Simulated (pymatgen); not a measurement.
# ZnP₄ seen with X-rays and with neutrons

ZnP₄ in the tetragonal space group P4₁2₁2, with a = 5.046 Å and c = 14.634 Å (computed by DFT). The two patterns below are simulations from the same structure, for Cu Kα₁ radiation (1.5406 Å) and neutrons of 1.5402 Å (without magnetic scattering). The axis d doesn’t depend on the wavelength, so lines of the same planes stand at the same place.

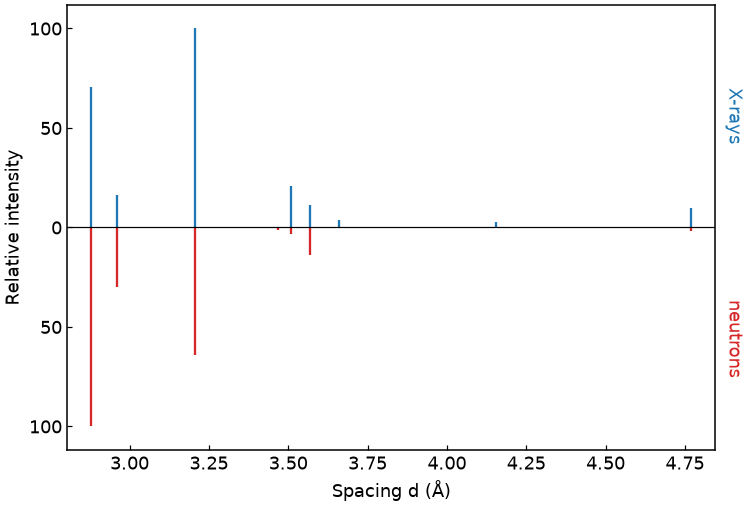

In the range that both cover, (112) (d = 3.207 Å) is the strongest line with X-rays and (113) (d = 2.880 Å) with neutrons. (113) goes from 71 % with X-rays to 100 % with neutrons. (112) goes from 100 % with X-rays to 64 % with neutrons. X-rays scatter from electrons, so Zn with 30 of them outweighs P with 15, and the atoms' scattering falls off towards small d. Neutrons scatter from nuclei, without such a fall-off, and with scattering lengths that have nothing to do with the number of electrons: 5.7 fm for Zn and 5.1 fm for P. The X-ray pattern was computed with a B factor of 0.3 Å², the neutron pattern with the atoms at rest. Both patterns are scaled to their strongest line in the range shown; lines under about 0.5 % are missing. Whether ZnP₄ takes this structure at room conditions isn't tested here.

Wall times of the underlying runs (pymatgen, ZnP4), all on 1 thread of Arm Neoverse V1, shared host:

| run | wall time |
| --- | --- |
| X-ray powder pattern | 1.4 s |
| neutron powder pattern | 1.6 s |
